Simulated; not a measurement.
## Charge state 0 of Br_N in AlN (F-43m)

One charge state (0) of a substitutional impurity in AlN (F-43m), run in a cell of 54 host atoms with 1 N taken out and 1 Br put in.

Program: an electronic-structure code. Level of theory: plane-wave PAW DFT, r2SCAN; relaxation and single points of a defect supercell. Results are calculated unless marked as measured.

### Step 1. Starting point

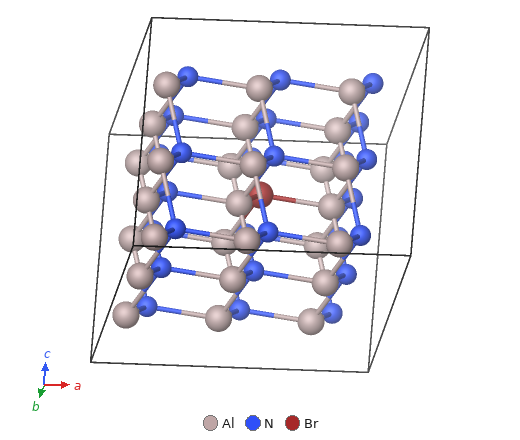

Start, viewed from a free direction; aluminium light grey, nitrogen blue, bromine red.

The cell holds 54 atoms: 27 Al, 26 N and 1 Br. Cell: a = 9.269 Å, b = 9.269 Å, c = 9.269 Å, α = 60.0°, β = 60.0°, γ = 60.0°. It derives from AlN (space group F-43m). Nearest the centre at fractional (0.417, 0.417, 0.417): Br28 at 0.00 Å, Al29 at 1.89 Å, Al45 at 1.89 Å, Al33 at 1.89 Å, Al27 at 1.89 Å, N30 at 3.09 Å, N24 at 3.09 Å, N12 at 3.09 Å.

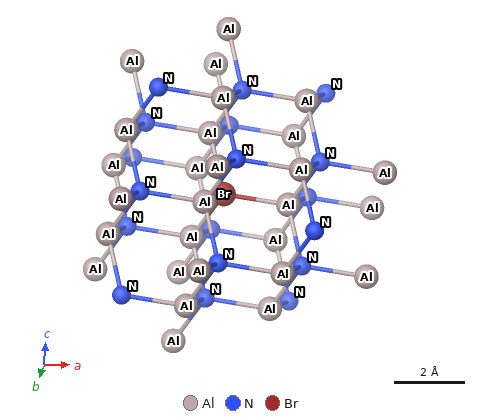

The atoms within 5 Å of the centre.

As a file:

```xyz
54
Lattice="0.0000 6.5542 6.5542 6.5542 0.0000 6.5542 6.5542 6.5542 0.0000" Properties=species:S:1:pos:R:3 pbc="T T T"
Al    0.0000    0.0000    0.0000
N     1.0924    1.0924    1.0924
Al    2.1847    2.1847    0.0000
N     3.2771    3.2771    1.0924
Al    4.3695    4.3695    0.0000
N     5.4618    5.4618    1.0924
Al    2.1847    0.0000    2.1847
N     3.2771    1.0924    3.2771
Al    4.3695    2.1847    2.1847
N     5.4618    3.2771    3.2771
Al    6.5542    4.3695    2.1847
N     7.6466    5.4618    3.2771
Al    4.3695    0.0000    4.3695
N     5.4618    1.0924    5.4618
Al    6.5542    2.1847    4.3695
N     7.6466    3.2771    5.4618
Al    8.7389    4.3695    4.3695
N     9.8313    5.4618    5.4618
Al    0.0000    2.1847    2.1847
N     1.0924    3.2771    3.2771
Al    2.1847    4.3695    2.1847
N     3.2771    5.4618    3.2771
Al    4.3695    6.5542    2.1847
N     5.4618    7.6466    3.2771
Al    2.1847    2.1847    4.3695
N     3.2771    3.2771    5.4618
Al    4.3695    4.3695    4.3695
Br    5.4618    5.4618    5.4618
Al    6.5542    6.5542    4.3695
N     7.6466    7.6466    5.4618
Al    4.3695    2.1847    6.5542
N     5.4618    3.2771    7.6466
Al    6.5542    4.3695    6.5542
N     7.6466    5.4618    7.6466
Al    8.7389    6.5542    6.5542
N     9.8313    7.6466    7.6466
Al    0.0000    4.3695    4.3695
N     1.0924    5.4618    5.4618
Al    2.1847    6.5542    4.3695
N     3.2771    7.6466    5.4618
Al    4.3695    8.7389    4.3695
N     5.4618    9.8313    5.4618
Al    2.1847    4.3695    6.5542
N     3.2771    5.4618    7.6466
Al    4.3695    6.5542    6.5542
N     5.4618    7.6466    7.6466
Al    6.5542    8.7389    6.5542
N     7.6466    9.8313    7.6466
Al    4.3695    4.3695    8.7389
N     5.4618    5.4618    9.8313
Al    6.5542    6.5542    8.7389
N     7.6466    7.6466    9.8313
Al    8.7389    8.7389    8.7389
N     9.8313    9.8313    9.8313
```

Screening for the image-charge correction: ε∞ = 4.64, ε0 = 8.51, computed on the host (DFPT, PBEsol, on the r2SCAN cell), and a cell off the functional's own equilibrium shifts the ionic part.

The cell's shortest repeat is 9.3 Å.

### Step 2. Relaxing the atoms, r2SCAN

Random displacements of about 0.05 Å break the site symmetry at the start, so that the relaxation can reach a distorted minimum if there is one. Forces are taken at one point at (¼, ¼, ¼).

Input file q0.relax/input.yaml:

```yaml
crystal:
  lattice:
    - [0.0, 2.18472995, 2.18472995]
    - [2.18472995, 0.0, 2.18472995]
    - [2.18472995, 2.18472995, 0.0]
  atoms:
    - { symbol: Al, position: [0.0, 0.0, 0.0] }
    - { symbol: "N", position: [0.25, 0.25, 0.25] }
  supercell: [3, 3, 3]
  defects: [{ substitution: { at: 27, symbol: Br } }]
basis:
  ecutwfc: 500
  xc_grid: 2
hamiltonian:
  xc: r2scan
  pseudopotentials: { kind: paw, paw: { folder: soft_1 } }
kpoints:
  mp_grid: { grid: [1, 1, 1], shift: [0.25, 0.25, 0.25] }
scf:
  occupations: { method: fixed }
  max_iter: 60
output:
  forces: true
  charged_corrections: { epsilon: 4.64, static_epsilon: 8.51 }
relax:
  f_tol: 0.02
  max_steps: 80
  random_displacement: { amplitude: 0.05, seed: 6782 }
checkpoint:
  write: "../q0.relax.run"
  compress: false
  write_wavefunctions: true
  write_every: 100000
```

The run is started by

```console
dft run input.yaml --threads 4 --pin off --max-ram 7536MiB --backend cpu --events-out ev --progress --plain --runs-dir out
```

Numbers of over 12 decimals in the logs are rounded to 6 here.

The program printed:

```text
[... repeated set-up lines and file paths are left out, and long positions are rounded to six places ...]
Engine: dft, aarch64-unknown-linux-gnu
Pseudopotentials: kind: paw
Pseudopotential: Al, paw, valence charge 3, recommended cutoff 500 eV (meta_gga), soft_1/Al.paw
Pseudopotential: N, paw, valence charge 5, recommended cutoff 500 eV (meta_gga), soft_1/N.paw
Pseudopotential: Br, paw, valence charge 7, recommended cutoff 500 eV (meta_gga), soft_1/Br.paw
Functional definition: r2SCAN
  parameter k0 = 0.174
  parameter k1 = 0.065
  parameter a1 = 4.9479
  exchange = r2scan_x(k0 = k0, k1 = k1, a1 = a1)
  correlation = r2scan_c
Crystal: 54 atoms, lattice volume = 563.102 Å³
Basis set: ecut = 500 eV, 14331 PW (Γ), exchange–correlation on 144×144×144 points (8 copies of the dense FFT grid, shifted against one another)
Bands: 163, of which v1, the nominal top of the filled ones, is band 109 counted from 1 (108 counted from 0)
Symmetry: 1 space group operations
k-points: 1
Non-local potential: Al, projectors of the file, l = 0: 2, l = 1: 2, l = 2: 1
Non-local potential: N, projectors of the file, l = 0: 2, l = 1: 2, l = 2: 1
Non-local potential: Br, projectors of the file, l = 0: 2, l = 1: 2, l = 2: 2
PAW form: soft (Blöchl's): semilocal exchange-correlation on the pseudo side does not see the compensation charge
PAW frozen core: Al, regenerated for the run's functional (the file was generated under x = pbe(κ = 0.804, μ = 0.219515), c = pbe(β = 0.066725))
PAW frozen core: N, regenerated for the run's functional (the file was generated under x = pbe(κ = 0.804, μ = 0.219515), c = pbe(β = 0.066725))
PAW frozen core: Br, regenerated for the run's functional (the file was generated under x = pbe(κ = 0.804, μ = 0.219515), c = pbe(β = 0.066725))
PAW one-centre angular grid: Al, 302 points (default); XC on 160 Gauss nodes
PAW one-centre angular grid: N, 302 points (default); XC on 160 Gauss nodes
PAW one-centre angular grid: Br, 302 points (default); XC on 160 Gauss nodes
Initial density: superposition of atomic densities (chi_scale 0.1, normalization cell, long waves kept (reshape's long-wave potential 0.02 eV rms))
Initial wavefunctions: pseudopotential atomic-orbital guess
Functional: x = r2scan, c = r2scan; τ floored in thin density (d = 2e-4 eV/Å³)
SCF iter   1: F=—  HF=-27483.344689 eV  |F-HF|=—  |Δ(HF+E_count)|=         —  Δρ=1.38e-1  dr2=1.42e2  dr2_τ=1.51e1  ethr=3.10e-3  ⟨swp⟩=5.0  Hψ=566  notcnv=0  defer=52
preconditioner: auto → Resta (q_TF=auto, 2.329 Å⁻¹)  ε∞=3.3  [insulator: Δε(μ)=0.206 eV  Ē_g=15.328 eV  n_scr=112 (ndim 8)  ℏωp=23.1 eV  f_vac=0.000  ε∞_Penn≈3.3]
SCF iter   2: F=—  HF=-27450.494102 eV  |F-HF|=—  |Δ(HF+E_count)|=    3.29e1  Δρ=4.90e-2  dr2=8.85e0  dr2_τ=3.18e0  ethr=3.10e-3  ⟨swp⟩=4.0  Hψ=337  notcnv=0  defer=51
SCF iter   3: F=—  HF=-27452.784840 eV  |F-HF|=—  |Δ(HF+E_count)|=    2.29e0  Δρ=2.69e-2  dr2=3.02e0  dr2_τ=1.27e-1  ethr=3.10e-3  ⟨swp⟩=3.0  Hψ=283  notcnv=0  defer=51
SCF iter   4: F=—  HF=-27453.420496 eV  |F-HF|=—  |Δ(HF+E_count)|=   6.36e-1  Δρ=1.31e-2  dr2=1.81e0  dr2_τ=3.73e-2  ethr=1.39e-3  ⟨swp⟩=2.0  Hψ=282  notcnv=0  defer=52
SCF iter   5: F=—  HF=-27453.188360 eV  |F-HF|=—  |Δ(HF+E_count)|=   2.32e-1  Δρ=8.08e-3  dr2=6.45e-1  dr2_τ=4.81e-3  ethr=8.31e-4  ⟨swp⟩=2.0  Hψ=120  notcnv=0  defer=52
SCF iter   6: F=—  HF=-27453.117341 eV  |F-HF|=—  |Δ(HF+E_count)|=   7.10e-2  Δρ=4.94e-3  dr2=2.38e-1  dr2_τ=2.39e-3  ethr=2.96e-4  ⟨swp⟩=2.0  Hψ=228  notcnv=0  defer=52
SCF iter   7: F=—  HF=-27453.112355 eV  |F-HF|=—  |Δ(HF+E_count)|=   4.99e-3  Δρ=1.94e-3  dr2=3.75e-2  dr2_τ=6.48e-4  ethr=1.09e-4  ⟨swp⟩=2.0  Hψ=172  notcnv=0  defer=52
SCF iter   8: F=—  HF=-27453.111962 eV  |F-HF|=—  |Δ(HF+E_count)|=   3.93e-4  Δρ=6.61e-4  dr2=3.59e-3  dr2_τ=7.18e-5  ethr=1.72e-5  ⟨swp⟩=2.0  Hψ=120  notcnv=0  defer=52
SCF iter   9: F=—  HF=-27453.112266 eV  |F-HF|=—  |Δ(HF+E_count)|=   3.05e-4  Δρ=1.24e-3  dr2=1.52e-2  dr2_τ=1.29e-4  ethr=1.65e-6  ⟨swp⟩=2.0  Hψ=273  notcnv=0  defer=52
SCF iter  10: F=—  HF=-27453.111891 eV  |F-HF|=—  |Δ(HF+E_count)|=   3.76e-4  Δρ=4.49e-4  dr2=1.72e-3  dr2_τ=2.85e-5  ethr=1.65e-6  ⟨swp⟩=2.0  Hψ=118  notcnv=0  defer=52
SCF iter  11: F=—  HF=-27453.111884 eV  |F-HF|=—  |Δ(HF+E_count)|=   6.42e-6  Δρ=3.48e-4  dr2=1.16e-3  dr2_τ=4.04e-6  ethr=7.90e-7  ⟨swp⟩=1.0  Hψ=117  notcnv=0  defer=52
SCF iter  12: F=—  HF=-27453.111854 eV  |F-HF|=—  |Δ(HF+E_count)|=   3.02e-5  Δρ=1.04e-4  dr2=1.02e-4  dr2_τ=1.58e-6  ethr=5.30e-7  ⟨swp⟩=1.0  Hψ=117  notcnv=0  defer=52
SCF iter  13: F=-27453.111851 eV  HF=-27453.111852 eV  |F-HF|=5.71e-7  |Δ(HF+E_count)|=   2.45e-6  Δρ=1.43e-5  dr2=1.93e-6  dr2_τ=8.72e-8  ethr=4.59e-9  ⟨swp⟩=3.0  Hψ=475  notcnv=0
SCF 1 converged in 13 iterations: F = -27453.111851 eV  dr2 = 1.93e-6
  greatest PAW one-centre occupation: 0.957 electrons in one spin orbital (limit 2), on the Br atom at site 27 (counted from 0), in its partial waves of l = 0
relax step   1: F+E_penalty+E_count = -27453.11185111 eV  Δ(F+E_penalty+E_count) = +0.000e0 eV  max|allowed force component| = 9.679e0 eV/Å  Δτ_max = 0.0000 Å  (13 SCF iters, dr2 threshold 1.00e-5 eV, accepted)
[... the SCF cycles and remarks between the steps are left out from here to the last step ...]
relax step   2: F+E_penalty+E_count = -27460.29733342 eV  Δ(F+E_penalty+E_count) = -7.185e0 eV  max|allowed force component| = 3.908e0 eV/Å  Δτ_max = 0.1949 Å  (6 SCF iters, dr2 threshold 1.00e-4 eV, accepted)
relax step   3: F+E_penalty+E_count = -27462.89568701 eV  Δ(F+E_penalty+E_count) = -2.598e0 eV  max|allowed force component| = 9.849e-1 eV/Å  Δτ_max = 0.2000 Å  (7 SCF iters, dr2 threshold 1.00e-4 eV, accepted)
relax step   4: F+E_penalty+E_count = -27463.56131721 eV  Δ(F+E_penalty+E_count) = -6.656e-1 eV  max|allowed force component| = 1.428e0 eV/Å  Δτ_max = 0.1267 Å  (8 SCF iters, dr2 threshold 6.16e-5 eV, accepted)
relax step   5: F+E_penalty+E_count = -27463.68241564 eV  Δ(F+E_penalty+E_count) = -1.211e-1 eV  max|allowed force component| = 1.954e0 eV/Å  Δτ_max = 0.1963 Å  (7 SCF iters, dr2 threshold 1.00e-4 eV, accepted)
relax step   6: F+E_penalty+E_count = -27464.46736211 eV  Δ(F+E_penalty+E_count) = -7.849e-1 eV  max|allowed force component| = 6.027e-1 eV/Å  Δτ_max = 0.0813 Å  (6 SCF iters, dr2 threshold 1.00e-4 eV, accepted)
relax step   7: F+E_penalty+E_count = -27464.65500032 eV  Δ(F+E_penalty+E_count) = -1.876e-1 eV  max|allowed force component| = 5.957e-1 eV/Å  Δτ_max = 0.0452 Å  (6 SCF iters, dr2 threshold 3.46e-5 eV, accepted)
relax step   8: F+E_penalty+E_count = -27464.71935381 eV  Δ(F+E_penalty+E_count) = -6.435e-2 eV  max|allowed force component| = 7.624e-1 eV/Å  Δτ_max = 0.0826 Å  (6 SCF iters, dr2 threshold 3.38e-5 eV, accepted)
relax step   9: F+E_penalty+E_count = -27464.84142636 eV  Δ(F+E_penalty+E_count) = -1.221e-1 eV  max|allowed force component| = 3.105e-1 eV/Å  Δτ_max = 0.0420 Å  (5 SCF iters, dr2 threshold 1.00e-4 eV, accepted)
relax step  10: F+E_penalty+E_count = -27464.85326860 eV  Δ(F+E_penalty+E_count) = -1.184e-2 eV  max|allowed force component| = 3.193e-1 eV/Å  Δτ_max = 0.0557 Å  (5 SCF iters, dr2 threshold 1.60e-5 eV, accepted)
relax step  11: F+E_penalty+E_count = -27464.88170474 eV  Δ(F+E_penalty+E_count) = -2.844e-2 eV  max|allowed force component| = 8.028e-2 eV/Å  Δτ_max = 0.0499 Å  (4 SCF iters, dr2 threshold 1.69e-5 eV, accepted)
relax step  12: F+E_penalty+E_count = -27464.88276882 eV  Δ(F+E_penalty+E_count) = -1.064e-3 eV  max|allowed force component| = 1.631e-2 eV/Å  Δτ_max = 0.0078 Å  (5 SCF iters, dr2 threshold 4.07e-7 eV, accepted)
iter 1 solved again at ethr=2.98e-11 eV; its pass at ethr=3.10e-3 eV (dr2=6.51e-8 eV) is discarded
SCF iter   1: F=—  HF=-27464.882769 eV  |F-HF|=—  |Δ(HF+E_count)|=         —  Δρ=3.48e-6  dr2=6.51e-8  dr2_τ=8.47e-9  ethr=2.98e-11  ⟨swp⟩=1.0  Hψ=384  notcnv=0  defer=48
SCF iter   2: F=-27464.882769 eV  HF=-27464.882769 eV  |F-HF|=7.87e-9  |Δ(HF+E_count)|=   5.31e-9  Δρ=1.61e-6  dr2=1.42e-8  dr2_τ=1.26e-9  ethr=2.98e-11  ⟨swp⟩=3.0  Hψ=384  notcnv=0
SCF 13 converged in 2 iterations: F = -27464.882769 eV  dr2 = 1.42e-8
relax step  13: F+E_penalty+E_count = -27464.88276884 eV  Δ(F+E_penalty+E_count) = -1.956e-8 eV  max|allowed force component| = 1.630e-2 eV/Å  Δτ_max = 0.0000 Å  (2 SCF iters, accepted)
NSCF: frozen V_eff on 1 k-points
the band table was solved once a step of the walk had ended and its energy, with any forces and stress, was formed, with the checks that follow a solve (949 applications of the Hamiltonian). They found nothing against the state; [...]
iter 1 solved again at ethr=6.52e-12 eV; its pass at ethr=3.10e-3 eV (dr2=1.42e-8 eV) is discarded
SCF iter   1: F=—  HF=-27464.882769 eV  |F-HF|=—  |Δ(HF+E_count)|=         —  Δρ=1.61e-6  dr2=1.42e-8  dr2_τ=1.26e-9  ethr=6.52e-12  ⟨swp⟩=1.0  Hψ=455  notcnv=0
SCF iter   2: F=-27464.882769 eV  HF=-27464.882769 eV  |F-HF|=3.41e-9  |Δ(HF+E_count)|=   5.89e-9  Δρ=1.04e-6  dr2=6.00e-9  dr2_τ=1.37e-10  ethr=6.52e-12  ⟨swp⟩=2.0  Hψ=276  notcnv=0
SCF 14 converged in 2 iterations: F = -27464.882769 eV  dr2 = 6.00e-9
NSCF: frozen V_eff on 1 k-points
the band table was solved once a step of the walk had ended and its energy, with any forces and stress, was formed, with the checks that follow a solve (624 applications of the Hamiltonian). They found nothing against the state; [...]
SCF converged after 2 iterations
Free energy (F): -27464.882769 eV
Harris-Foulkes:  -27464.882769 eV  (|F-HF|=3.41e-9)
Internal energy: -27464.882769 eV  (E = F + TS)
E sigma→0 (E₀):  -27464.882769 eV
Fermi energy:    10.467547 eV
--- Per-component energies (eV) ---
  E_band       = 372.905765
  E_kinetic    = 4299.765508
  E_local      = -5563.474011  (includes V_loc(G=0)·N_el)
  E_nonlocal   = 1199.922205
  E_hartree    = 2074.702699
  E_xc         = -2734.689451
  E_vxc        = -3231.340465  (∫ρ·V_xc dr)
  E_paw        = -18545.210840  (= ΣΔE_a)
  E_vpaw       = -651.902741  (= ΣTr[D̂ρ^β])
  E_aug_tail   = -0.000096  (compensation charges beyond the density's cutoff)
  E_vtau       = 170.529992  (kinetic-family band-sum trace: ∫τ·v_τ [+ j·A + Jᵃ·Aᵃ] dr)
  E_ewald      = -8193.348986
  E_core_change = -2.549797  (= ΣΔE_core)
  E_smearing   = -0.000000  (= −TS)
  E_closure    = 0.000000  (closes the sum)
  Σ components = -27464.882769   (vs F -27464.882769, Δ=0.00e0)
--- Forces (eV/Å), atoms counted from 1 ---
  atom   1  Al    -0.00360611     0.00405625    -0.00278852
  atom   2  N     -0.00534331    -0.00309587    -0.00504512
  [... 9 atoms left out ...]
  atom  12  N     -0.00537671     0.00123200     0.00617258
  [... 3 atoms left out ...]
  atom  16  N      0.00284420    -0.00548587    -0.00020076
  [... 10 atoms left out ...]
  atom  27  Al     0.00255898     0.00716860     0.00640650
  atom  28  Br     0.00351002    -0.00978667     0.00431949
  atom  29  Al     0.00255676    -0.00381973    -0.01227775
  atom  30  N      0.00144008     0.00196308     0.00018186
  [... 2 atoms left out ...]
  atom  33  Al    -0.00458267    -0.00065136    -0.00511153
  atom  34  N      0.00620519    -0.00206968     0.00781131
  [... 10 atoms left out ...]
  atom  45  Al    -0.01443128    -0.00200757    -0.00080390
  atom  46  N      0.00207184     0.00148292     0.00259354
  [... 8 atoms left out ...]
  max |Σ_I F_I| component: 1.24e-2 eV/Å
--- Band table (eV) ---
  k-point 0: bands = ["-10.1175", "-8.5593", "-7.9302", "-7.6847", [... 155 left out ...] "18.4782", "18.6813", "18.7335", "18.8232"]
--- Relaxed structure (13 steps of the walk, 13 accepted, 0 SCFs on fresh bases) ---
  F+E_penalty+E_count = -27464.88276884 eV   max|allowed force component| = 1.630e-2 eV/Å
  atoms:
    - { symbol: Al, position: [-0.001603, 0.001916, -0.001417] }
    - { symbol: N, position: [0.073970, 0.095450, 0.074146] }
    [... 9 atoms left out ...]
    - { symbol: N, position: [0.081584, 0.415887, 0.752002] }
    [... 3 atoms left out ...]
    - { symbol: N, position: [0.075404, 0.742751, 0.424646] }
    [... 10 atoms left out ...]
    - { symbol: Al, position: [0.317134, 0.307775, 0.317412] }
    - { symbol: Br, position: [0.414449, 0.421462, 0.414706] }
    - { symbol: Al, position: [0.317931, 0.308395, 0.722031] }
    - { symbol: N, position: [0.416805, 0.416316, 0.752239] }
    [... 2 atoms left out ...]
    - { symbol: Al, position: [0.306884, 0.744921, 0.307112] }
    - { symbol: N, position: [0.424009, 0.741957, 0.424252] }
    [... 10 atoms left out ...]
    - { symbol: Al, position: [0.721780, 0.308459, 0.318130] }
    - { symbol: N, position: [0.752004, 0.416329, 0.417026] }
    [... 8 atoms left out ...]
```

It took 99 s on 4 threads of Arm Neoverse V1, shared host; peak memory 1.2 GiB.

Relaxation path:

```csv
step,energy less that of the first step (eV),largest force component (eV/Å)
1,0.0000,9.6795
2,-7.1855,3.9078
3,-9.7838,0.9849
4,-10.4495,1.4277
5,-10.5706,1.9536
6,-11.3555,0.6027
7,-11.5431,0.5957
8,-11.6075,0.7624
9,-11.7296,0.3105
10,-11.7414,0.3193
11,-11.7699,0.0803
12,-11.7709,0.0163
13,-11.7709,0.0163
```

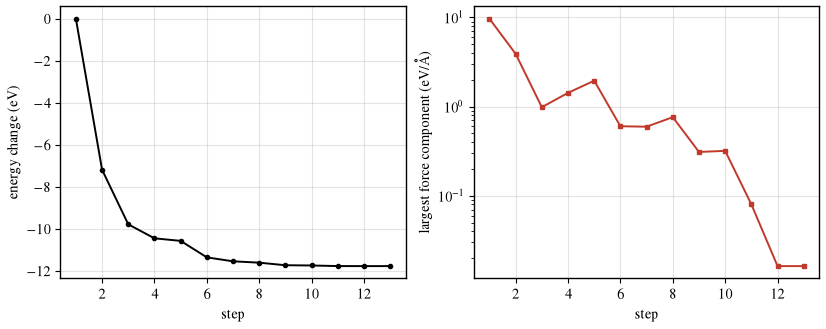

Energy and largest force along the relaxation.

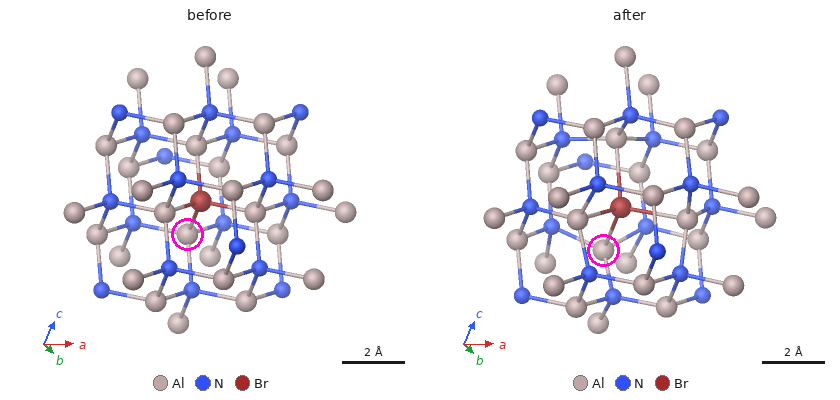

Before and after: the atoms that start within 5 Å of the centre. Al33, which moves most, is ringed if it is among them.

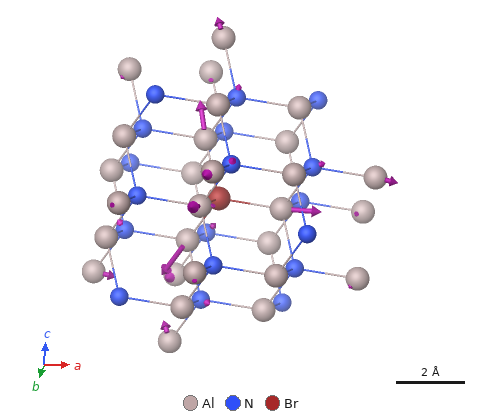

Displacements in the relaxation from the typed sites near the centre, exaggerated, the mean shift taken out; the longest in the cell stands for 0.60 Å.

The atoms that moved most (Å, from the sites as typed, ahead of the random displacement, the mean shift of all atoms taken out):

```csv
atom,dx,dy,dz,length
Al33,0.346,-0.347,0.346,0.600
Al27,-0.267,-0.212,-0.267,0.433
Al29,0.205,0.261,-0.258,0.420
Al45,-0.258,0.260,0.205,0.419
Al21,-0.104,-0.128,-0.104,0.195
Al3,-0.102,0.099,0.122,0.187
Al19,0.121,0.100,-0.102,0.187
N4,0.126,-0.026,0.017,0.129
```

The largest force component ends at 0.0163 eV/Å, within the tolerance of 0.02 eV/Å. The energy fell by 11.77 eV, counted from the randomly displaced start.

Neighbours of Br28 at the end:

```csv
atom,distance (Å)
Al29,2.327
Al45,2.327
Al27,2.335
Al33,2.448
N34,3.062
N32,3.062
N16,3.063
N10,3.101
N26,3.101
N12,3.106
N44,3.107
N30,3.116
N46,3.116
```

[end of part 1 of 2]

[Logs are printed without paths, hosts, clocks, repeated set-up lines and the standing remarks that a program may print on its own settings, such as how far it seeks lower states.]

[Hosts, paths, dates, database ids (printed as entryN), source tags and the programs' standing remarks are cut or masked in the printed files.]

[A defect's name tells the site on which it was built; relaxed atoms can leave that site.]

[For some hosts the program warned that the k-mesh of the response run may be too coarse for force constants and the static dielectric constant; such warnings are not shown here.]
